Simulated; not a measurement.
## C: a failed or faulty run and its cure

System: C (slab, 12 atoms in the cell).
Method of run A: DFT, PBE, dispersion d3bj, plane waves, PAW, PAW set soft_1, Ueff = 30 eV on C f.

The structure derives from an entry of the Crystallography Open Database. Text and figures count atoms from 1; the logs count them from 0 in places.

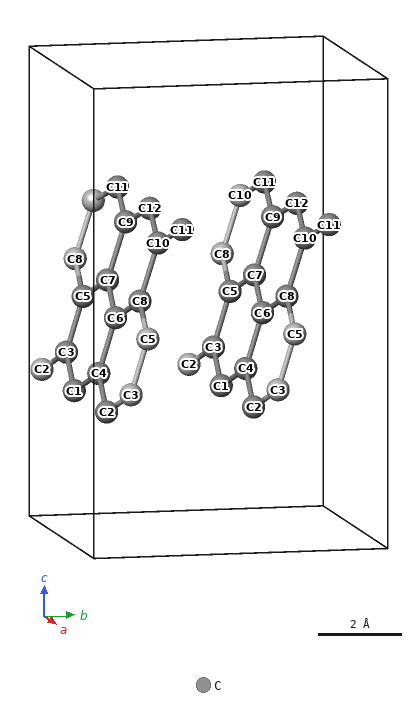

**Figure 1.** The input geometry (ball-and-stick view of the 1 × 2 repeat of the cell, with the vacuum cut short, seen slightly off an axis; neighbours outside the cell are drawn fainter; atoms are numbered from 1 in the order of the input).

The input, run A:
```yaml
crystal:
  lattice:
    - [4.929222855, 0.0, 0.0]
    - [0.6166369006, 3.5586578719, 0.0]
    - [0.0, 0.0, 23.4976437319]
  atoms:
    - { symbol: C, position: [0.3564276906, 0.1499632937, 0.1702298343] }
    - { symbol: C, position: [0.8564276906, 0.1499632937, 0.1702298343] }
    - { symbol: C, position: [0.0989390322, 0.2099625304, 0.1991270674] }
    - { symbol: C, position: [0.5989390322, 0.2099625304, 0.1991270674] }
    - { symbol: C, position: [0.0841110521, 0.3299262058, 0.2569047739] }
    - { symbol: C, position: [0.5841110521, 0.3299262058, 0.2569047739] }
    - { symbol: C, position: [0.326666737, 0.3895095889, 0.2850339125] }
    - { symbol: C, position: [0.826666737, 0.3895095889, 0.2850339125] }
    - { symbol: C, position: [0.310517815, 0.5194460093, 0.3452144215] }
    - { symbol: C, position: [0.810517815, 0.5194460093, 0.3452144215] }
    - { symbol: C, position: [0.0532190619, 0.5779315754, 0.3701496129] }
    - { symbol: C, position: [0.5532190619, 0.5779315754, 0.3701496129] }
basis:
  ecutwfc: 420
kpoints:
  mp_grid: { grid: [6, 8, 1] }
hamiltonian:
  xc: pbe
  pseudopotentials: { kind: paw, paw: { folder: soft_1 } }
  dispersion: d3bj
  hubbard: { sites: [{ species: C, l: f, u_eff: 30.0 }] }
scf:
  occupations: { method: gaussian, width: 0.05 }
  max_iter: 100
output:
  forces: true
  eigenvalues: true
efield:
  axis: 3
  dipole_correction: true
  ramp_width: 0.04
```

Command:
```bash
dft run input.yaml --threads 1 --pin off --max-ram 3072MiB --backend cpu --events-out ev --progress --plain --runs-dir out
```

Hardware: 1 thread of Intel Xeon (Granite Rapids), 32 GiB of memory available, shared host.

Output (run A):
```
Error: inconsistent input (hamiltonian.hubbard.sites[].l, hamiltonian.hubbard.sites[].shell): the file of C doesn't list 4f, and it can't be added: PBE doesn't bind the shell 4f of the free atom, whose level lies at +1.13 eV. Type an atom or ion with it (hamiltonian.pseudopotentials.projection_atoms), take another file or name another shell
```

> What should be changed in this input?

This input holds a deliberate fault: a U on a shell that isn't there (`hamiltonian.hubbard`). The program refused the input: “inconsistent input (hamiltonian.hubbard.sites[].l, hamiltonian.hubbard.sites[].shell): the file of C doesn't list 4f, and it can't be added: PBE doesn't bind the shell 4f of the free atom, whose level lies at +1.13 eV …”

A run of the same system that converges differs from this input as follows (lines with − go, lines with + come):
```diff
-  hubbard: { sites: [{ species: C, l: f, u_eff: 30.0 }] }
-  max_iter: 100
```

Output, shortened to warnings, some set-up lines, iterations and results (run B):
```
Basis set: ecut = 420 eV, 8035 PW (Γ), exchange–correlation on 72×50×320 points (8 copies of the dense FFT grid, shifted against one another)
Symmetry: 2 space group operations
k-points: 26 of 48 (time reversal used)
Initial density: superposition of atomic densities (neutral atoms: chi_scale 0, normalization atom)
[...]
SCF iter   1: F=—  HF=-3005.491427 eV  |F-HF|=—  |Δ(HF+E_count)|=         —  Δρ=6.31e-2  dr2=1.83e1  ethr=3.10e-3  p=-0.000 e·Å  D=-2.07e-7 V/Å  ΔV_dip=0.00 eV  …
SCF iter   2: F=—  HF=-2999.975630 eV  |F-HF|=—  |Δ(HF+E_count)|=    5.52e0  Δρ=1.78e-2  dr2=3.50e0  ethr=3.10e-3  p=0.050 e·Å  D=2.20e-2 V/Å  ΔV_dip=-0.52 eV  …
SCF iter   3: F=—  HF=-2999.810586 eV  |F-HF|=—  |Δ(HF+E_count)|=   1.65e-1  Δρ=8.09e-3  dr2=1.05e0  ethr=3.10e-3  p=0.041 e·Å  D=1.81e-2 V/Å  ΔV_dip=-0.42 eV  …
SCF iter   4: F=—  HF=-2999.760846 eV  |F-HF|=—  |Δ(HF+E_count)|=   4.97e-2  Δρ=5.68e-3  dr2=4.22e-1  ethr=2.18e-3  p=0.050 e·Å  D=2.19e-2 V/Å  ΔV_dip=-0.52 eV  …
SCF iter   5: F=—  HF=-2999.733001 eV  |F-HF|=—  |Δ(HF+E_count)|=   2.78e-2  Δρ=4.45e-3  dr2=3.35e-1  ethr=8.79e-4  p=0.051 e·Å  D=2.24e-2 V/Å  ΔV_dip=-0.53 eV  …
[... 7 lines ...]
SCF iter  13: F=—  HF=-2999.700247 eV  |F-HF|=—  |Δ(HF+E_count)|=   6.75e-5  Δρ=8.03e-6  dr2=2.47e-7  ethr=2.34e-8  p=0.050 e·Å  D=2.19e-2 V/Å  ΔV_dip=-0.52 eV  …
SCF iter  14: F=—  HF=-2999.700247 eV  |F-HF|=—  |Δ(HF+E_count)|=   6.57e-7  Δρ=5.29e-6  dr2=4.85e-7  ethr=2.08e-10  p=0.050 e·Å  D=2.19e-2 V/Å  ΔV_dip=-0.52 eV  …
SCF iter  15: F=—  HF=-2999.700247 eV  |F-HF|=—  |Δ(HF+E_count)|=   8.23e-8  Δρ=2.47e-6  dr2=1.24e-7  ethr=5.15e-10  p=0.050 e·Å  D=2.19e-2 V/Å  ΔV_dip=-0.52 eV  …
SCF iter  16: F=-2999.700248 eV  HF=-2999.700248 eV  |F-HF|=2.00e-8  |Δ(HF+E_count)|=   9.09e-8  Δρ=6.41e-7  dr2=1.87e-9  ethr=2.08e-10  p=0.050 e·Å  D=2.19e-2 V/Å  …
SCF 1 converged in 16 iterations: F = -2999.700248 eV  dr2 = 1.87e-9
SCF converged after 16 iterations
Free energy (F): -2999.700248 eV
Harris-Foulkes:  -2999.700248 eV  (|F-HF|=2.00e-8)
Internal energy: -2999.684165 eV  (E = F + TS)
E sigma→0 (E₀):  -2999.692207 eV
Entropy (-TS):   -0.016082 eV (-1.340 meV/atom)
Fermi energy:    -3.220394 eV
Dipole field:    D = 0.021963 V/Å  (p = 0.050029 e·Å, saw-weighted, corrected)
Work function:   Φ+ = 6.3370 eV   Φ− = 6.8531 eV
Levels:          The Fermi level and band energies are counted from a zero that moves with the ramp; work functions are not
--- Per-component energies (eV) ---
  E_band       = -539.524529
  E_kinetic    = 1037.448400
  E_local      = -27461.343415  (includes V_loc(G=0)·N_el)
  E_nonlocal   = 287.029249
  E_hartree    = 13185.274090
  E_xc         = -554.509420
  E_vxc        = -681.648938  (∫ρ·V_xc dr)
  E_paw        = -1199.032998  (= ΣΔE_a)
  E_vpaw       = -91.538326  (= ΣTr[D̂ρ^β])
  E_aug_tail   = 0.000188  (compensation charges beyond the density's cutoff)
  E_efield     = 0.000549  (sawtooth field / dipole correction)
  E_vefield    = -0.021697  (∫n·V_field dr)
  E_ewald      = 11706.826058
  E_disp       = -1.376867  (pairwise vdW)
  E_smearing   = -0.016082  (= −TS)
  E_closure    = -0.000000  (closes the sum)
  Σ components = -2999.700248   (vs F -2999.700248, Δ=0.00e0)
--- Forces (eV/Å), atoms counted from 1 ---
  atom   1  C      0.01169201     0.47945482     1.73117684
  atom   2  C      0.01169201     0.47945482     1.73117684
  atom   3  C     -0.00790534    -0.94997778    -3.20211862
  atom   4  C     -0.00790534    -0.94997778    -3.20211862
  atom   5  C     -0.00360508     0.47171261     1.45916903
  atom   6  C     -0.00360508     0.47171261     1.45916903
  atom   7  C     -0.00111214    -0.00467509     0.00093028
  atom   8  C     -0.00111214    -0.00467509     0.00093028
  atom   9  C     -0.00195136     0.00625581     0.00182655
  atom  10  C     -0.00195136     0.00625581     0.00182655
  atom  11  C      0.00288180    -0.00274791     0.00898874
  atom  12  C      0.00288180    -0.00274791     0.00898874
  max |Σ_I F_I| component: 5.43e-5 eV/Å
```

The two runs side by side:

| quantity | run A | run B |
| --- | --- | --- |
| outcome | refused | converged |
| free energy per atom (eV) | – | −249.9750 |
| gap on the mesh (eV) | – | 0.00 |
| work function (eV) | – | 6.34 |
| largest force (eV/Å) | – | 3.340 |
| SCF iterations | – | 16 |
| irreducible k-points | – | 26 |
| plane waves at Γ | – | 8035 |
